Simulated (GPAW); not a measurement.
System: B₂Ru, space group Pmmn (No. 59).

The given structure:
```cif
data_structure
_symmetry_space_group_name_H-M 'P 1'
_symmetry_Int_Tables_number 1
_cell_length_a 2.8650
_cell_length_b 4.6450
_cell_length_c 4.0450
_cell_angle_alpha 90.000
_cell_angle_beta 90.000
_cell_angle_gamma 90.000
_cell_volume 53.83
loop_
_atom_site_label
_atom_site_type_symbol
_atom_site_fract_x
_atom_site_fract_y
_atom_site_fract_z
_atom_site_occupancy
Ru1 Ru 0.50000 0.50000 0.15080 1
Ru2 Ru 0.00000 0.00000 0.84920 1
B1 B 0.50000 0.69100 0.63900 1
B2 B 0.50000 0.30900 0.63900 1
B3 B 0.00000 0.19100 0.36100 1
B4 B 0.00000 0.80900 0.36100 1
```

How it was computed, with GPAW 26.7.0: PAW DFT in plane waves, on a grid or in atomic orbitals, no spin polarisation; energies at scaled volumes of the given cell, shape and fractions fixed, counted from the fit's minimum, third-order Birch-Murnaghan fit. Level: LDA.

- k mesh: 6×4×5
- occupations: Fermi–Dirac
- smearing width: 0.05 eV
- potentials: GPAW PAW data sets (gpaw data 1.2.1)
- wave cutoff: 800 eV
- program settings: basis pw

Predict the energy and pressure against volume. The volume takes the values 8.4335, 8.6129, 8.7923, 8.9718, 9.1512, 9.3306, 9.5101 Å³/atom.

A third-order Birch–Murnaghan fit gives V0 = 8.66 Å³/atom, B0 = 333 GPa and B′ = 4.2. The energy is 6.48 meV/atom at volume 8.4335 Å³/atom and 73.72 meV/atom at 9.5101 Å³/atom; the lowest computed point is at volume 8.6129 Å³/atom (0.28 meV/atom), and no other minimum shows. The pressure falls from 9.09 GPa at volume 8.4335 Å³/atom to −25.87 GPa at 9.5101 Å³/atom, and changes sign near 8.66 Å³/atom.

```json
{"volume (Å³/atom)": "8.4335", "energy (meV/atom)": "6.48", "pressure (GPa)": "9.09"}
{"volume (Å³/atom)": "8.6129", "energy (meV/atom)": "0.28", "pressure (GPa)": "1.61"}
{"volume (Å³/atom)": "8.7923", "energy (meV/atom)": "2.03", "pressure (GPa)": "-5.12"}
{"volume (Å³/atom)": "8.9718", "energy (meV/atom)": "10.94", "pressure (GPa)": "-11.16"}
{"volume (Å³/atom)": "9.1512", "energy (meV/atom)": "26.29", "pressure (GPa)": "-16.60"}
{"volume (Å³/atom)": "9.3306", "energy (meV/atom)": "47.41", "pressure (GPa)": "-21.48"}
{"volume (Å³/atom)": "9.5101", "energy (meV/atom)": "73.72", "pressure (GPa)": "-25.87"}
```

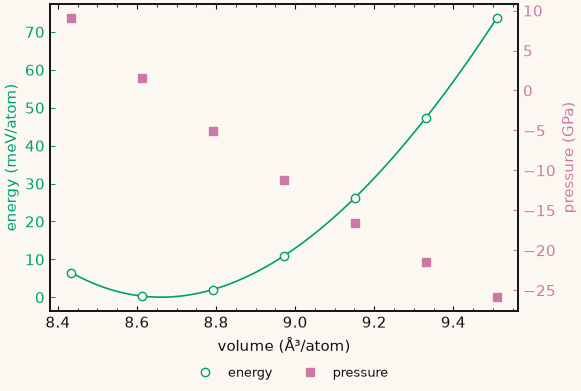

Keep in mind: shape and atomic fractions are frozen while scaling, which makes layered, chain and framework solids too stiff.

Timing: the LDA equation of state behind this (6 atoms in its input) took 5.7 min on one thread of Intel Xeon 6975P-C (Granite Rapids). The host was shared, so the time is rough.
